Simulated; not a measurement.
# How the atoms sit in Ag₃O

Ag₃O, trigonal, space group P3̄1m (No. 162); a = 5.225 Å and c = 4.997 Å. Cell and atoms were relaxed with PBEsol.

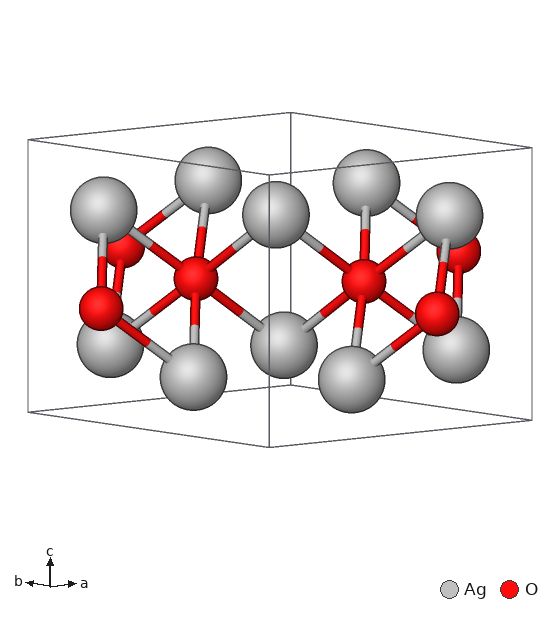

Thin lines mark the conventional cell. Atoms beyond the cell are drawn where they complete the neighbours of those inside.

**How many O atoms surround each Ag, and how far away?** Two O, 2.28 Å away.

**And seen from O: to which atoms is it bound?** To six Ag.

**Which formula do these two numbers give?** Each Ag has 2 bonds to O and each O has 6 to Ag, so there are 2/6 O for each Ag: Ag₃O.

The run (cell relaxation, PBEsol, Ag3O, 8 atoms, k-mesh 6×6×6, cutoff 420 eV) took 24 s on 8 threads of Arm Neoverse V1, shared host.
